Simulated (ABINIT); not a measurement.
System: CuI, space group P4/nmm (No. 129).

The given structure:
```
I Cu
1.0
     4.09020    0.00000    0.00000
     0.00000    4.09020    0.00000
     0.00000    0.00000    6.55146
I Cu
2 2
Direct
  0.00000 0.50000 0.74303
  0.50000 0.00000 0.25697
  0.00000 0.00000 0.00000
  0.50000 0.50000 0.00000
```

Calculation (ABINIT 10.8.3): plane-wave DFT, no spin polarisation; energies at scaled volumes of the given cell, shape and fractions fixed, counted from the fit's minimum, third-order Birch-Murnaghan fit. Level: PBEsol.

```csv
setting,value
k mesh,7×7×4
occupations,Fermi–Dirac
smearing width,0.05 eV
potentials,PseudoDojo NC SR PBEsol v0.4.1 standard
wave cutoff,1252 eV
```

What does the calculation give for the energy and pressure against volume? The volume takes the values 25.76, 26.30, 26.85, 27.40, 27.95, 28.50, 29.05 Å³/atom.

A third-order Birch–Murnaghan fit gives V0 = 26.53 Å³/atom, B0 = 49.9 GPa and B′ = 5.2. The energy is 3.75 meV/atom at volume 25.76 Å³/atom and 30.78 meV/atom at 29.05 Å³/atom; the lowest computed point is at volume 26.30 Å³/atom (0.31 meV/atom), in a single well. The pressure falls from 1.58 GPa at volume 25.76 Å³/atom to −3.59 GPa at 29.05 Å³/atom, and changes sign near 26.53 Å³/atom.

```
volume (Å³/atom)  energy (meV/atom)  pressure (GPa)
           25.76               3.75            1.58
           26.30               0.31            0.42
           26.85               0.59           -0.60
           27.40               4.14           -1.50
           27.95              10.58           -2.29
           28.50              19.57           -2.98
           29.05              30.78           -3.59
```

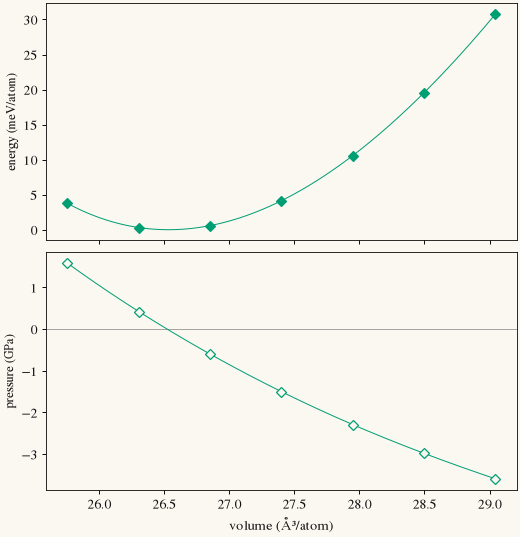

Limits of the calculation: pressures at fixed basis lie under the slope of the energies; shape and atomic fractions are frozen while scaling, which makes layered, chain and framework solids too stiff.

Run time: the PBEsol equation of state behind this (4 atoms in its input) took 17 min of wall time on 4 MPI ranks of Intel Xeon 6975P-C (Granite Rapids). Launch command: `mpirun --bind-to none -np 4 abinit run.abi > log 2>&1`. The host was shared, so the time is rough.
